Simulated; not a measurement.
**RuCO (singlet): correlated methods under varied settings**

Aim: run RuCO (singlet) at one geometry under a spread of methods and options, and see what each costs and gives.

Program: an electronic-structure code, Gaussian basis. Level of theory: the settings change from run to run. These are calculated values, not measurements.

7 further runs of the same task are left out: 3 that didn't finish, 4 set aside as unsound or not needed. Runs told in other sessions of the task aren't counted.

## Step 1: The system

The geometry is a PBE0/def2-TZVP stationary point (not a proven minimum). No spin-orbit coupling is included. Elements past krypton take def2 core potentials.

3 atoms, charge 0, spin multiplicity 1.

Atoms are counted from 1 here; the program's logs count them from 0.

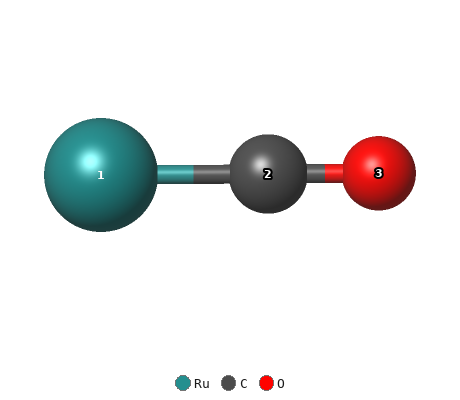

The structure; ruthenium teal, carbon dark grey, oxygen red; atoms are numbered from 1 in the order of the file.

## Step 2: HF/def2-SVP

in.yaml reads:

```yaml
crystal:
  periodic: [false, false, false]
  atoms:
    - {symbol: Ru, position_ang: [0.000000, 0.000000, 1.561133]}
    - {symbol: C, position_ang: [0.000000, 0.000000, -0.198467]}
    - {symbol: O, position_ang: [0.000000, 0.000000, -1.362667]}
basis:
  gaussian: {orbitals: def2-SVP, point_charges: [{charge: 0.50, position_ang: [3.114, -0.191, 0.427]}]}
magnetization: {spin_polarized: false}
hamiltonian: {xc: hf}
output: {orbitals: {seedname: orbitals}}
```

Launch:

```bash
dft run in.yaml --threads 1 --pin off --events-out ev --progress --plain --max-ram 2393MiB
```

Log:

```text
Functional definition: HF
  name "HF"
  cite "Fock, Z. Phys. 61, 126 (1930) doi:10.1007/BF01340294"
  parent pbe
  exchange = exact_x
  correlation = 0
604 factors; integrals over basis functions are off by at most 1.3e-3 eV
mean field evaluation 1: about -5619.3514 eV, gradient 4.0e1 eV
mean field evaluation 2: about -5619.3664 eV, gradient 4.0e1 eV
mean field evaluation 4: about -5622.7044 eV, gradient 8.6e0 eV
mean field evaluation 8: about -5622.9072 eV, gradient 5.3e-1 eV
mean field evaluation 16: about -5622.9145 eV, gradient 9.3e-4 eV
mean field evaluation 32: about -5622.7881 eV, gradient 6.1e0 eV
mean field evaluation 64: about -5622.4287 eV, gradient 1.2e1 eV
mean field evaluation 96: about -5623.3039 eV, gradient 1.1e-3 eV
mean field evaluation 128: about -5623.3039 eV, gradient 2.0e-2 eV
mean field evaluation 160: about -5623.3034 eV, gradient 8.8e-2 eV
mean field evaluation 192: about -5623.2960 eV, gradient 6.1e-1 eV
mean field evaluation 224: about -5623.3040 eV, gradient 7.5e-3 eV
mean field evaluation 256: about -5623.3039 eV, gradient 1.6e-3 eV
mean field evaluation 288: about -5622.2215 eV, gradient 3.0e1 eV
mean field evaluation 320: about -5623.3039 eV, gradient 6.7e-2 eV
mean field evaluation 352: about -5616.9656 eV, gradient 7.3e0 eV
mean field evaluation 384: about -5623.3039 eV, gradient 1.5e-3 eV
mean field evaluation 416: about -5623.3042 eV, gradient 4.1e-4 eV
mean field evaluation 448: about -5622.9145 eV, gradient 1.1e-2 eV
mean field -5623.30418825 eV, -206.6526173058 hartree, gradient 3.8e-6 eV, S^2 0.000000; 5 other end points of the search recorded, 0 dependent functions left out
reference -5623.30418825 eV, -206.6526173058 hartree; 15, 15 occupied and 44, 44 virtual orbitals, 604 factors
Total energy: -5623.30418825 eV, -206.6526173058 hartree
```

It took 2.7 s on 1 thread of Intel Xeon 6975P-C, shared host.

## Step 3: HF/def2-SVP

Edit in.yaml of step 2 so:

```diff
@@ -7,3 +7,3 @@
 basis:
-  gaussian: {orbitals: def2-SVP, point_charges: [{charge: 0.50, position_ang: [3.114, -0.191, 0.427]}]}
+  gaussian: {orbitals: def2-SVP}
 magnetization: {spin_polarized: false}
```

Same command.

Log:

```text
Functional definition: HF
  name "HF"
  cite "Fock, Z. Phys. 61, 126 (1930) doi:10.1007/BF01340294"
  parent pbe
  exchange = exact_x
  correlation = 0
604 factors; integrals over basis functions are off by at most 1.3e-3 eV
mean field evaluation 1: about -5618.7948 eV, gradient 4.3e1 eV
mean field evaluation 2: about -5618.8091 eV, gradient 4.3e1 eV
mean field evaluation 4: about -5622.5791 eV, gradient 8.4e0 eV
mean field evaluation 8: about -5622.7630 eV, gradient 4.6e-1 eV
mean field evaluation 16: about -5622.2879 eV, gradient 9.9e0 eV
mean field evaluation 32: about -5623.0810 eV, gradient 6.8e-1 eV
mean field evaluation 64: about -5619.5675 eV, gradient 6.7e0 eV
mean field evaluation 96: about -5608.9311 eV, gradient 2.2e1 eV
mean field -5623.08331637 eV, -206.6445004139 hartree, gradient 5.5e-5 eV, S^2 0.000000; 4 other end points of the search recorded, 0 dependent functions left out
reference -5623.08331637 eV, -206.6445004139 hartree; 15, 15 occupied and 44, 44 virtual orbitals, 604 factors
Total energy: -5623.08331637 eV, -206.6445004139 hartree
```

Run time: 0.75 s. Hardware: 1 thread of Intel Xeon 6975P-C, shared host.

## Step 4: CCSD on RHF/def2-SVP

Edit in.yaml of step 3 so:

```diff
@@ -9,3 +9,3 @@
 magnetization: {spin_polarized: false}
-hamiltonian: {xc: hf}
-output: {orbitals: {seedname: orbitals}}
+correlation: {method: ccsd, electrons: all, diis_vectors: 2}
+output: {forces: true}
```

Launched as before.

Log, cut to the lines that bear on the results:

```text
Functional definition: HF
  name "HF"
  cite "Fock, Z. Phys. 61, 126 (1930) doi:10.1007/BF01340294"
  parent pbe
[...]
604 factors; integrals over basis functions are off by at most 1.3e-3 eV
[...]
mean field -5623.08331637 eV, -206.6445004139 hartree, gradient 2.9e-6 eV, S^2 0.000000; 10 other end points of the search recorded, 0 dependent functions left out; unrestricted orbitals would lower it
[...]
determinant -5623.08331637 eV, -206.6445004139 hartree, with singles and doubles -5641.00548511 eV, -207.3031279671 hartree
determinant -5622.76482665 eV, -206.6327961323 hartree, with singles and doubles -5640.76021608 eV, -207.2941144964 hartree
determinant -5620.21476540 eV, -206.5390831101 hartree, with singles and doubles -5638.15635176 eV, -207.1984242475 hartree
[...]
determinant -5623.08331637 eV, -206.6445004139 hartree, with singles and doubles -5641.02358702 eV, -207.3037932000 hartree
determinant -5622.76482665 eV, -206.6327961323 hartree, with singles and doubles -5640.79441109 eV, -207.2953711399 hartree
unrestricted determinant -5624.19473033 eV, -206.6853441237 hartree, S^2 1.0126
reference -5623.08331637 eV, -206.6445004139 hartree; 15, 15 occupied and 44, 44 virtual orbitals, 604 factors
second order -18.57037763 eV of doubles, -0.00000000 eV of singles
cycle   1  -17.94027534 eV  change   -4.7e-6 eV  update   3.6e-6
[...]
cycle   4  -17.94027799 eV  change    1.8e-6 eV  update   7.6e-7
[...]
Total energy: -5641.02359437 eV, -207.3037934698 hartree
Atom 0 at     0.000000     0.000000     1.561133 Å, force     0.000000    -0.000000     1.184110 eV/Å
Atom 1 at     0.000000     0.000000    -0.198467 Å, force    -0.000000    -0.000000    -2.257636 eV/Å
Atom 2 at     0.000000     0.000000    -1.362667 Å, force     0.000000     0.000000     1.073526 eV/Å
Dipole moment:     0.000000     0.000000     0.693804 e Å
```

It took 12 s on 1 thread of Intel Xeon 6975P-C, shared host.

From the report: correlation -17.9403 eV; T1 0.026; largest double amplitude 0.14.

## Step 5: The runs in one table

```csv
level,correlated,functions,energy (eV),time
HF/def2-SVP (beside a point charge),,59,-5623.3042,2.7 s
HF/def2-SVP,,59,-5623.0833,0.75 s
CCSD on RHF/def2-SVP,all,59,-5641.0236,12 s
```

## Step 6: What came out

```
quantity                       value
    runs                           3
quickest         HF/def2-SVP, 0.75 s
 slowest  CCSD on RHF/def2-SVP, 12 s
```

In words: Total energies in different bases, with other cores or another treatment of relativity can't be set against each other. CCSD on RHF/def2-SVP took 15 times as long as HF/def2-SVP; the jobs differ in more than the method.
